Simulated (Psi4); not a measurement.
**TPSS/aug-cc-pVTZ run of PH3 (phosphine)**

Aim: the vertical singlet–triplet gap of PH3 (phosphine) at TPSS/aug-cc-pVTZ, from 2 runs. 

The calculation is run with Psi4 1.11.

**The experiment to reproduce.**

NIST CCCBDB quotes, for the gas: dipole moment 0.58 D.

How close the calculation comes is told below.

**1. Starting point**

PH3 has 4 atoms, charge 0, and is taken as a singlet. SMILES: `P`. The coordinates come from a PBE0-D4/def2-TZVP relaxation.

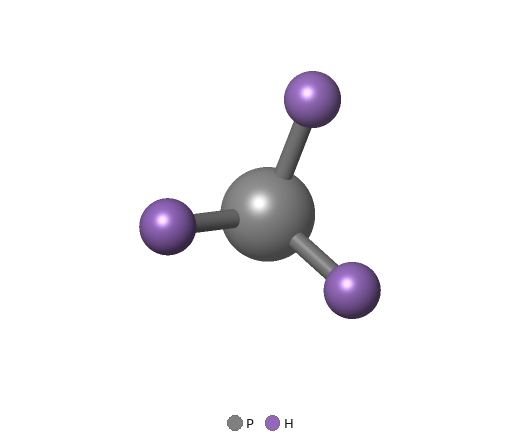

The structure, seen from a chosen angle (phosphorus grey, hydrogen purple).

**2. Energy and gradient at TPSS/aug-cc-pVTZ**

The input, input.inp:

```
memory 1.6 GB

molecule mol {
  0 1
  P      0.346000    -0.326500    -0.332800
  H      0.630900    -0.034000     1.027000
  H     -1.005500    -0.663000    -0.057200
  H      0.028700     1.023500    -0.636900
  units angstrom
  symmetry c1
}

set {
  puream true
  e_convergence 1e-09
  d_convergence 1e-08
  scf_type pk
  dft_radial_points 99
  dft_spherical_points 590
}

e_tot, wfn = gradient('tpss/aug-cc-pVTZ', return_wfn=True)
oeprop(wfn, 'QUADRUPOLE', 'MULLIKEN_CHARGES', 'MAYER_INDICES', title='TPSS')
```

Run with:

```
psi4 -i input.inp -o input.out -n 1
```

input.out:

```text
Psi4 1.11 release

gradient() will perform analytic gradient computation.

   => Loading Basis Set <=

    Name: AUG-CC-PVTZ
    Role: ORBITAL
    Keyword: BASIS

         ---------------------------------------------------------
                                   SCF
                              RKS Reference
                        1 Threads,   1525 MiB Core
         ---------------------------------------------------------

  ==> Geometry <==

    Molecular point group: c1
    Full point group: C1

    Geometry (in Angstrom), charge = 0, multiplicity = 1:

       Center              X                  Y                   Z               Mass
    ------------   -----------------  -----------------  -----------------  -----------------
         P            0.041024776755    -0.038715484097    -0.039465485435    30.973761998420
         H            0.325924776755     0.253784515903     1.320334514565     1.007825032230
         H           -1.310475223245    -0.375215484097     0.236134514565     1.007825032230
         H           -0.276275223245     1.311284515903    -0.343565485435     1.007825032230

  Running in c1 symmetry.

  Rotational constants: A =      4.44589  B =      4.44523  C =      3.93621 [cm^-1]
  Rotational constants: A = 133284.46638  B = 133264.53538  C = 118004.66813 [MHz]
  Nuclear repulsion =   17.542621841641523

  Charge       = 0
  Multiplicity = 1
  Electrons    = 18
  Nalpha       = 9
  Nbeta        = 9

  ==> Algorithm <==

  SCF Algorithm Type is PK.
  DIIS enabled.
  MOM disabled.
  Fractional occupation disabled.
  Guess Type is SAD.
  Energy threshold   = 1.00e-09
  Density threshold  = 1.00e-08
  Integral threshold = 1.00e-12

  ==> Primary Basis <==

  Basis Set: AUG-CC-PVTZ
    Blend: AUG-CC-PVTZ
    Number of shells: 43
    Number of basis functions: 119
    Number of Cartesian functions: 134
    Spherical Harmonics?: true
    Max angular momentum: 3

  ==> DFT Potential <==

   => LibXC <=

    Version 7.1.2

   => Composite Functional: TPSS <=

    TPSS Meta-GGA XC Functional

    Deriv               =              1
    GGA                 =           TRUE
    Meta                =           TRUE

    Exchange Hybrid     =          FALSE
    MP2 Hybrid          =          FALSE

   => Exchange Functionals <=

    1.0000   XC_MGGA_X_TPSS

   => Correlation Functionals <=

    1.0000   XC_MGGA_C_TPSS

   => LibXC Density Thresholds  <==

    XC_MGGA_C_TPSS:  1.00E-15
    XC_MGGA_X_TPSS:  1.00E-15

   => Molecular Quadrature <=

    Radial Scheme          =       TREUTLER
    Pruning Scheme         =           NONE
    Nuclear Scheme         =       TREUTLER

    Blocking Scheme        =         OCTREE
    BS radius alpha        =              1
    Pruning alpha          =              1
    Radial Points          =             99
    Spherical Points       =            590
    Total Points           =         227386
    Total Blocks           =           1693
    Max Points             =            256
    Max Functions          =            119
    Weights Tolerance      =       1.00E-15

  ==> Integral Setup <==

  Using in-core PK algorithm.
   Calculation information:
      Number of atoms:                   4
      Number of AO shells:              43
      Number of primitives:             97
      Number of atomic orbitals:       134
      Number of basis functions:       119

      Integral cutoff                 1.00e-12
      Number of threads:                 1

  Performing in-core PK
  Using 50986740 doubles for integral storage.
  We computed 447931 shell quartets total.
  Whereas there are 447931 unique shell quartets.

  ==> DiskJK: Disk-Based J/K Matrices <==

    J tasked:                  Yes
    K tasked:                   No
    wK tasked:                  No
    Memory [MiB]:             1029
    Schwarz Cutoff:          1E-12

  Cached 5.6% of DFT collocation blocks in 0.106 [GiB].

  Minimum eigenvalue in the overlap matrix is 1.9594303596E-04.
  Reciprocal condition number of the overlap matrix is 2.3963077496E-05.
    Using symmetric orthogonalization.

  ==> Pre-Iterations <==

  SCF Guess: Superposition of Atomic Densities via on-the-fly atomic UHF (no occupation information).

   -------------------------
    Irrep   Nso     Nmo
   -------------------------
     A        119     119
   -------------------------
    Total     119     119
   -------------------------

  ==> Iterations <==

                        Total Energy        Delta E     RMS |[F,P]|

   @RKS iter SAD:  -342.89869300246949   -3.42899e+02   0.00000e+00
   @RKS iter   1:  -343.11419522864566   -2.15502e-01   3.17178e-03 DIIS/ADIIS
   @RKS iter   2:  -343.12654904717976   -1.23538e-02   2.78342e-03 DIIS/ADIIS
   @RKS iter   3:  -343.18407870865582   -5.75297e-02   2.70802e-04 DIIS/ADIIS
   @RKS iter   4:  -343.18483800303943   -7.59294e-04   9.09672e-05 DIIS
   @RKS iter   5:  -343.18493104693283   -9.30439e-05   7.83478e-06 DIIS
   @RKS iter   6:  -343.18493162433924   -5.77406e-07   4.84387e-07 DIIS
   @RKS iter   7:  -343.18493162635150   -2.01226e-09   4.83137e-08 DIIS
   @RKS iter   8:  -343.18493162637628   -2.47837e-11   1.25027e-08 DIIS
   @RKS iter   9:  -343.18493162637856   -2.27374e-12   4.14718e-09 DIIS
  Energy and wave function converged.

  ==> Post-Iterations <==

   Electrons on quadrature grid:
      Ntotal   =   18.0000001987 ; deviation = 1.987e-07

    Orbital Energies [Eh]
    ---------------------

    Doubly Occupied:

       1A    -76.616218     2A     -6.372593     3A     -4.551269
       4A     -4.551269     5A     -4.546481     6A     -0.599101
       7A     -0.354682     8A     -0.354650     9A     -0.251724

    Virtual:

      10A     -0.018014    11A     -0.004733    12A     -0.004711
      13A      0.024750    14A      0.024753    15A      0.038607
      16A      0.075477    17A      0.086335    18A      0.086339
      19A      0.093208    20A      0.093213    21A      0.096499
      22A      0.192690    23A      0.192693    24A      0.197121
      25A      0.229269    26A      0.229275    27A      0.241459
      28A      0.247509    29A      0.247521    30A      0.249912
      31A      0.282880    32A      0.282885    33A      0.284068
      34A      0.388844    35A      0.388850    36A      0.392028
      37A      0.481654    38A      0.481657    39A      0.487072
      40A      0.495663    41A      0.528235    42A      0.569436
      43A      0.569457    44A      0.603755    45A      0.618849
      46A      0.618858    47A      0.633240    48A      0.633247
      49A      0.702008    50A      0.769162    51A      0.769170
      52A      0.812676    53A      0.823162    54A      0.844939
      55A      0.844954    56A      0.874693    57A      0.874744
      58A      0.885613    59A      0.988181    60A      0.988191
      61A      1.006581    62A      1.052675    63A      1.052677
      64A      1.060592    65A      1.060624    66A      1.126780
      67A      1.261703    68A      1.295535    69A      1.295562
      70A      1.307467    71A      1.384810    72A      1.384832
      73A      1.386604    74A      1.444505    75A      1.444515
      76A      1.555280    77A      1.555291    78A      1.562480
      79A      1.619481    80A      1.740048    81A      1.890460
      82A      1.890520    83A      1.905661    84A      2.008661
      85A      2.008751    86A      2.055524    87A      2.147069
      88A      2.147085    89A      2.358914    90A      2.589115
      91A      2.589148    92A      3.201751    93A      3.296257
      94A      3.296262    95A      3.666293    96A      3.666300
      97A      3.682250    98A      3.751192    99A      3.751196
     100A      3.876916   101A      3.895697   102A      3.895748
     103A      3.955968   104A      4.099116   105A      4.226613
     106A      4.226670   107A      4.257130   108A      4.329655
     109A      4.329711   110A      4.342373   111A      4.420563
     112A      4.492540   113A      4.492615   114A      4.583424
     115A      4.583427   116A      4.596298   117A      5.119105
     118A      5.119124   119A      7.989170

    Final Occupation by Irrep:
              A
    DOCC [     9 ]
    NA   [     9 ]
    NB   [     9 ]

  @RKS Final Energy:  -343.18493162637856

   => Energetics <=

    Nuclear Repulsion Energy =             17.5426218416415232
    One-Electron Energy =                -508.4767705179496602
    Two-Electron Energy =                 172.0927298070494089
    DFT Exchange-Correlation Energy =     -24.3435127571197896
    Empirical Dispersion Energy =           0.0000000000000000
    VV10 Nonlocal Energy =                  0.0000000000000000
    Total Energy =                       -343.1849316263785568

Computation Completed

Properties will be evaluated at   0.000000,   0.000000,   0.000000 [a0]

Properties computed using the SCF density matrix

 Multipole Moments:

 ------------------------------------------------------------------------------------
     Multipole            Electronic (a.u.)      Nuclear  (a.u.)        Total (a.u.)
 ------------------------------------------------------------------------------------

 L = 1.  Multiply by 2.5417464519 to convert [e a0] to [Debye]
 Dipole X            :          1.0713600           -1.2197313           -0.1483713
 Dipole Y            :         -1.0110219            1.1510724            0.1400505
 Dipole Z            :         -1.0307089            1.1733711            0.1426622
 Magnitude           :                                                    0.2489592

 ------------------------------------------------------------------------------------

	total time  =         51 seconds =       0.85 minutes

         ------------------------------------------------------------
                                   SCF GRAD
         ------------------------------------------------------------

  ==> Geometry <==

    Molecular point group: c1
    Full point group: C1

    Geometry (in Angstrom), charge = 0, multiplicity = 1:

       Center              X                  Y                   Z               Mass
    ------------   -----------------  -----------------  -----------------  -----------------
         P            0.041024776755    -0.038715484097    -0.039465485435    30.973761998420
         H            0.325924776755     0.253784515903     1.320334514565     1.007825032230
         H           -1.310475223245    -0.375215484097     0.236134514565     1.007825032230
         H           -0.276275223245     1.311284515903    -0.343565485435     1.007825032230

  Nuclear repulsion =   17.542621841641523

  ==> Basis Set <==

  Basis Set: AUG-CC-PVTZ
    Blend: AUG-CC-PVTZ
    Number of shells: 43
    Number of basis functions: 119
    Number of Cartesian functions: 134
    Spherical Harmonics?: true
    Max angular momentum: 3

  ==> DirectJKGrad: Integral-Direct SCF Gradients <==

    Gradient:                    1
    J tasked:                  Yes
    K tasked:                   No
    wK tasked:                  No
    Integrals threads:           1
    Schwarz Cutoff:          1E-12

  ==> DFT Potential <==

   => LibXC <=

    Version 7.1.2

   => Composite Functional: TPSS <=

    TPSS Meta-GGA XC Functional

    Deriv               =              1
    GGA                 =           TRUE
    Meta                =           TRUE

    Exchange Hybrid     =          FALSE
    MP2 Hybrid          =          FALSE

   => Exchange Functionals <=

    1.0000   XC_MGGA_X_TPSS

   => Correlation Functionals <=

    1.0000   XC_MGGA_C_TPSS

   => LibXC Density Thresholds  <==

    XC_MGGA_C_TPSS:  1.00E-15
    XC_MGGA_X_TPSS:  1.00E-15

   => Molecular Quadrature <=

    Radial Scheme          =       TREUTLER
    Pruning Scheme         =           NONE
    Nuclear Scheme         =       TREUTLER

    Blocking Scheme        =         OCTREE
    BS radius alpha        =              1
    Pruning alpha          =              1
    Radial Points          =             99
    Spherical Points       =            590
    Total Points           =         227386
    Total Blocks           =           1693
    Max Points             =            256
    Max Functions          =            119
    Weights Tolerance      =       1.00E-15

  -Total Gradient:
     Atom            X                  Y                   Z
    ------   -----------------  -----------------  -----------------
       1       -0.000786532530     0.000753472658     0.000733746985
       2       -0.000453371234    -0.000112374906    -0.001109740281
       3        0.001106046670     0.000479267885    -0.000080464318
       4        0.000133599816    -0.001120132975     0.000457171002

	total time  =         21 seconds =       0.35 minutes

Properties will be evaluated at   0.000000,   0.000000,   0.000000 [a0]

Properties computed using the TPSS density matrix

 Multipole Moments:

 ------------------------------------------------------------------------------------
     Multipole            Electronic (a.u.)      Nuclear  (a.u.)        Total (a.u.)
 ------------------------------------------------------------------------------------

 L = 1.  Multiply by 2.5417464519 to convert [e a0] to [Debye]
 Dipole X            :          1.0713600           -1.2197313           -0.1483713
 Dipole Y            :         -1.0110219            1.1510724            0.1400505
 Dipole Z            :         -1.0307089            1.1733711            0.1426622
 Magnitude           :                                                    0.2489592

 L = 2.  Multiply by 1.3450342976 to convert [e a0^2] to [Debye ang]
 Quadrupole XX       :        -18.3858296            6.8748203          -11.5110093
 Quadrupole XY       :         -0.1426263            0.6725223            0.5298960
 Quadrupole XZ       :         -0.1441308            0.6839089            0.5397781
 Quadrupole YY       :        -18.4028327            6.9533762          -11.4494565
 Quadrupole YZ       :          0.1370704           -0.6467702           -0.5096998
 Quadrupole ZZ       :        -18.3982197            6.9294472          -11.4687725
 Traceless XX        :          0.0097977           -0.0443943           -0.0345965
 Traceless YY        :         -0.0072054            0.0341616            0.0269562
 Traceless ZZ        :         -0.0025923            0.0102326            0.0076403

 ------------------------------------------------------------------------------------
  Mulliken Charges: (a.u.)
   Center  Symbol    Alpha    Beta     Spin     Total
       1     P     7.55298  7.55298  0.00000 -0.10596
       2     H     0.48234  0.48234  0.00000  0.03531
       3     H     0.48234  0.48234  0.00000  0.03532
       4     H     0.48233  0.48233  0.00000  0.03533

   Total alpha =  9.00000, Total beta =  9.00000, Total charge = -0.00000

  Mayer Bond Indices:

  Irrep: 1 Size: 4 x 4

                 1                   2                   3                   4

    1     0.00000000000000     0.96125042392266     0.96125173292154     0.96125031021403
    2     0.96125042392266     0.00000000000000     0.02324866666792     0.02324793442198
    3     0.96125173292154     0.02324866666792     0.00000000000000     0.02324743373607
    4     0.96125031021403     0.02324793442198     0.02324743373607     0.00000000000000

  Atomic Valences:

 #  #
 Irrep: 1
      1:    2.883752467058234
      2:    1.007747025012554
      3:    1.007747833325525
      4:    1.007745678372072

    Psi4 run time: 0:01:11.35
```

It took 73 s on 1 thread of Intel Xeon Platinum 8259CL at 2.50GHz (Skylake/Cascade Lake), shared host; peak memory 0.9 GiB.

(Part 1 of 2 ends here.)
